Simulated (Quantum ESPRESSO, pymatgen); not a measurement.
# The cell of ScPt₃ by four functionals, against the measured one

ScPt₃ (space group Pm3̄m, No. 221); a = 3.958 Å, as measured (Physical Review 137, A119 (1965)). The cell and the atoms were relaxed at zero pressure with four functionals in Quantum ESPRESSO.

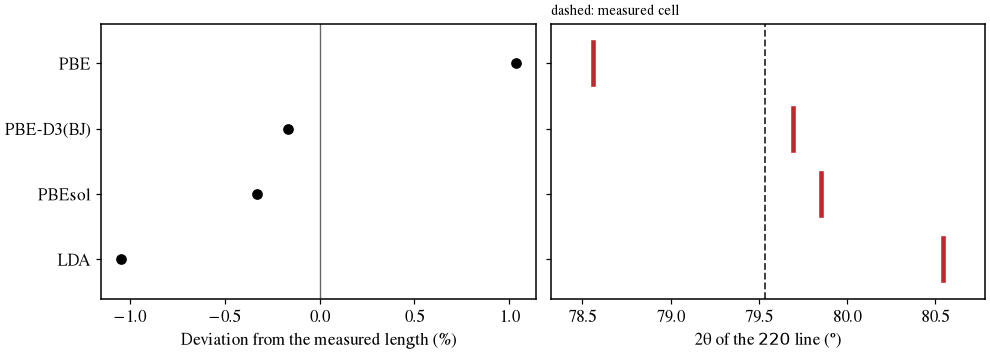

PBE-D3(BJ) comes closest to the measured volume (−0.5 %); LDA gives the smallest cell (−3.1 %) and PBE the largest (+3.1 %). LDA, PBEsol and PBE follow in their usual order: LDA binds most strongly, PBE least. The dispersion correction in PBE-D3(BJ) makes the cell's volume 3.5 % smaller than with PBE alone. In a powder pattern that matters: with Co Kα radiation (1.7903 Å) the (220) line stands at 79.53° for the measured cell and between 78.56° and 80.55° for the computed ones, a smaller cell giving the larger angle. The computed cells leave out thermal expansion and zero-point motion, which usually make a real cell slightly larger; the temperature of the measurement isn't recorded.

| functional | a (Å) | volume (%) |
| --- | --- | --- |
| measured | 3.958 |  |
| LDA | 3.917 | −3.1 |
| PBEsol | 3.945 | −1.0 |
| PBE-D3(BJ) | 3.951 | −0.5 |
| PBE | 3.999 | +3.1 |

Run times and hardware (ScPt3), on shared hosts:

| program | run | level | atoms | k-mesh | cutoff | hardware | wall time |
| --- | --- | --- | --- | --- | --- | --- | --- |
| pymatgen | X-ray powder pattern | – | – | – | – | 4 threads of Arm Neoverse N1 | 2.8 s |
| Quantum ESPRESSO's pw.x | cell relaxation | PBE | 4 | 8×8×8 | 544.2 eV | 4 MPI ranks of Arm Neoverse N1 | 73 s |
| Quantum ESPRESSO's pw.x | cell relaxation | PBEsol | 4 | 8×8×8 | 544.2 eV | 4 MPI ranks of Arm Neoverse N1 | 66 s |
| Quantum ESPRESSO's pw.x | cell relaxation | PBE-D3(BJ) | 4 | 8×8×8 | 544.2 eV | 4 MPI ranks of Arm Neoverse N1 | 65 s |
| Quantum ESPRESSO's pw.x | cell relaxation | LDA | 4 | 8×8×8 | 544.2 eV | 4 MPI ranks of Arm Neoverse N1 | 86 s |

[This study's Quantum ESPRESSO runs used version 7.5.]
